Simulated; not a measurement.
# Predicting a coupling of Mn2As from a short series in added charge

One exchange coupling of Mn2As was computed for several values of added charge. Fit a simple law to all rows but one, and predict the row left out.

Program: an electronic-structure code. Level of theory: PBEsol; plane-wave spin-polarised DFT, collinear, default PAW files, exchange couplings from one run's states. Results are calculated unless marked as measured.

In doubt: couplings from runs with rigid moments are approximate, which bears on exchange couplings and what follows from them; warnings of the run leave room for a lower electronic state (in some of the runs), so energies may not be the lowest and differences between runs may mislead.

## (1) Starting point

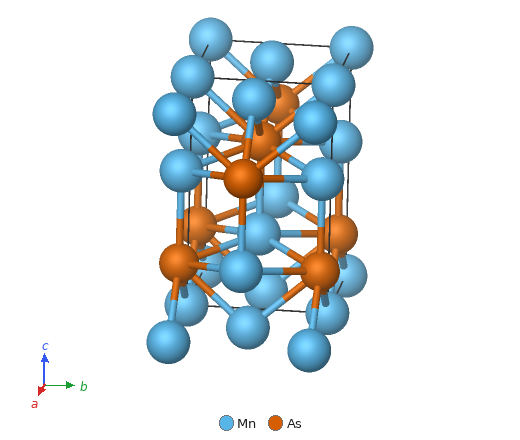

The cell as given, slightly off an axis (manganese blue, arsenic orange). 2×1×1 cells are drawn. Some periodic images of atoms are drawn too.

Structure file:

```cif
data_structure
_symmetry_space_group_name_H-M 'P 1'
_symmetry_Int_Tables_number 1
_cell_length_a 3.7690
_cell_length_b 3.7690
_cell_length_c 6.2780
_cell_angle_alpha 90.000
_cell_angle_beta 90.000
_cell_angle_gamma 90.000
_cell_volume 89.18
loop_
_atom_site_label
_atom_site_type_symbol
_atom_site_fract_x
_atom_site_fract_y
_atom_site_fract_z
_atom_site_occupancy
Mn1 Mn 0.00000 0.00000 0.00000 1
Mn2 Mn 0.50000 0.50000 0.00000 1
Mn3 Mn 0.50000 0.00000 0.67000 1
Mn4 Mn 0.00000 0.50000 0.33000 1
As5 As 0.50000 0.00000 0.26500 1
As6 As 0.00000 0.50000 0.73500 1
```

## (2) The reference run

File input.yaml:

```yaml
crystal:
  lattice:
    - [3.769, 0.0, 0.0]
    - [0.0, 3.769, 0.0]
    - [0.0, 0.0, 6.278]
  atoms:
    - { symbol: Mn, position: [0.0, 0.0, 0.0], spin: 2.1 }
    - { symbol: Mn, position: [0.5, 0.5, 0.0], spin: 2.1 }
    - { symbol: Mn, position: [0.5, 0.0, 0.67], spin: -3.4 }
    - { symbol: Mn, position: [0.0, 0.5, 0.33], spin: -3.4 }
    - { symbol: As, position: [0.5, 0.0, 0.265] }
    - { symbol: As, position: [0.0, 0.5, 0.735] }
magnetization:
  spin_polarized: true
kpoints:
  mp_grid: { grid: [12, 12, 8] }
  band_path:
    path:
      - [0.0, 0.0, 0.0]
      - [0.0, 0.5, 0.0]
      - [0.5, 0.5, 0.0]
      - [0.0, 0.0, 0.0]
      - [0.0, 0.0, 0.5]
      - [0.0, 0.5, 0.5]
      - [0.5, 0.5, 0.5]
    npoints: 11
hamiltonian:
  xc: pbesol
scf:
  occupations: { method: fermi_dirac, width: 0.1 }
  lower_state_search: "off"
output:
  write_bands: true
  eigenstates:
    nscf_kmesh: { grid: [14, 14, 10] }
    top_band: c67
    exchange_couplings: { magnetic: [{ species: Mn }] }
checkpoint:
  read: ground.run
```

Launch:

```
$ dft run input.yaml --threads 4 --pin off --max-ram 8192MiB --backend cpu --events-out ev --progress --plain --runs-dir out
```

Numbers of over 12 decimals in the logs are rounded to 6 here.

Log:

```text
[...]
k-point 0 ↑: bands = [... 41 lower, 15.0878, 15.3847, 15.3847, 15.4878, 15.6711, 15.6805, 15.7970, 16.0070, ... 12 higher]
  k-point 1 ↑: bands = [... 41 lower, 14.8799, 15.2845, 15.2845, 15.6502, 15.6621, 15.7696, 15.7970, 16.0274, ... 12 higher]
  k-point 2 ↑: bands = [... 41 lower, 14.6050, 15.0693, 15.0693, 15.6071, 15.7970, 15.8892, 15.9002, 16.0691, ... 12 higher]
  k-point 139 ↓: bands = [... 41 lower, 13.1949, 13.8581, 13.8581, 14.0688, 14.0688, 14.1606, 14.1606, 15.9399, ... 12 higher]
[key lines of the parts left out:]
SCF converged after 2 iterations
Magnetization: -2.7458 μB (43.6271 up, 46.3729 down)
Free energy (F): -25101.755997 eV
Fermi energy:    15.089933 eV
```

Run time: 4.5 min. Hardware: 4 threads of Arm Neoverse V2, shared host; peak memory 2.4 GiB.

No rotation is typed; constrained moments failed or did not fit here, and the run fell back to rigid ones.

The state is ferrimagnetic, the couplings are taken by the formula for rigid moments, and E = −Σ J_ij e_i·e_j over ordered pairs of unit vectors. The series follows the Mn–Mn pairs at 2.80 Å that are the strongest in this run. The other runs add or remove electrons against a uniform background charge and converge the same order anew.

## (3) The series

| added electrons n (a cell) | J (meV) | mean-field temperature (K) | largest moment (μB) | cheapest rotation on the mesh | gap |
| --- | --- | --- | --- | --- | --- |
| -1 | -22.96 | 941 | 3.48 | negative | none |
| -0.4 | ? | ? | ? | ? | ? |
| 0 | -17.65 | 661 | 3.41 | not negative | none |
| +0.4 | -13.77 | 693 | 3.39 | not negative | none |

The cheapest rotation is the lowest energy of a small turn of the moments; a negative one marks a state that is not the lowest by its couplings. Wanted: J at added electrons n = -0.4.

## (4) The fit

J follows the band filling; over a short range a straight line is the first thing to try: |J| = a + b n.

| x = n | y = \|J\| | x − x̄ | y − ȳ | fit |
| --- | --- | --- | --- | --- |
| -1 | 22.96 | -0.8 | 4.83 | 23.19 |
| 0 | 17.65 | 0.200 | -0.477 | 16.86 |
| 0.4 | 13.77 | 0.6 | -4.36 | 14.33 |

With x̄ = -0.2000 and ȳ = 18.13, least squares gives b = Σ(x − x̄)(y − ȳ)/Σ(x − x̄)² = -6.323 and a = ȳ − b x̄ = 16.86. At x = -0.4 the line gives y = 19.39, so J = -19.4 meV.

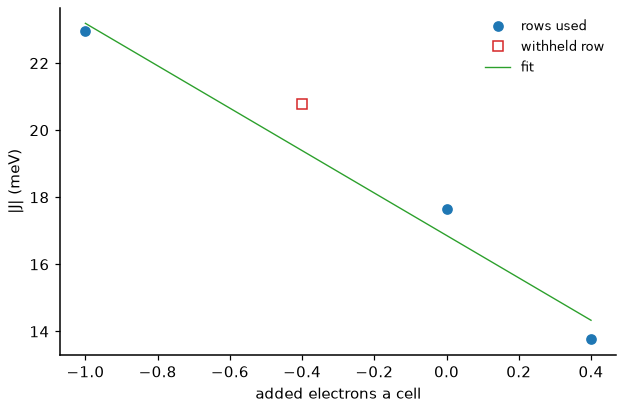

The straight-line fit, with the withheld run beside it.

## (5) What came out

```json
{
 "J predicted by the fit": "-19.4 meV",
 "J of the withheld run": "-20.8 meV",
 "mean-field temperature of the withheld run": "697 K",
 "largest moment of the withheld run": "3.43 μB",
 "its cheapest rotation and gap": "negative, none"
}
```

What this shows: The fit predicts -19.4 meV, and the withheld run gave -20.8 meV: a miss of 6.6 %. The line holds the rows used within 5 % of J. The size of J changes by -6.3 meV for each added electron a cell. In 2 of the 4 runs the program gave no Tyablikov temperature (state not lowest). Where the cheapest rotation is negative the state is not the lowest by its own couplings, or nearly so, and the mean-field temperature can be that of another order; the fit is made on J alone.

**Limits.** Couplings at rigid moments can miss size and sign. Doping is by a uniform background charge. Temperatures are mean-field values for classical spins, which lie above the model's own transition. Against total energies, these couplings put the other orders at 54 meV («antiferro +−+−», self-consistent 72), 176 meV («ferro ++++», self-consistent 92) and 81 meV («antiferro q=(0,0,1/2) +−−++−+−», self-consistent 95) a magnetic atom above «antiferro ++−−» (free energies at a smearing of 0.1 eV; pairs out to 8.0 Å, the last 1 Å of which moves the sums by up to 17 meV; q in fractions of the reciprocal vectors of the smallest cell). The cell is a database entry; whether it is the phase that this substance takes at low temperature was not checked, so the results belong to this structure alone. The program's own search for lower states was off in the run that this rests on.

[Logs and program files are shortened in this print: banners, set-up blocks, solver, clock and traceback lines can be left out without a mark of their own.]

[Logs are printed without paths, hosts, clocks, repeated set-up lines and the standing remarks that a program may print on its own settings, such as how far it seeks lower states.]

[Hosts, paths, dates, database ids (printed as entryN), source tags and the programs' standing remarks are cut or masked in the printed files.]

[Where a cell is said to come from a database of computed structures, the database is the Materials Project.]
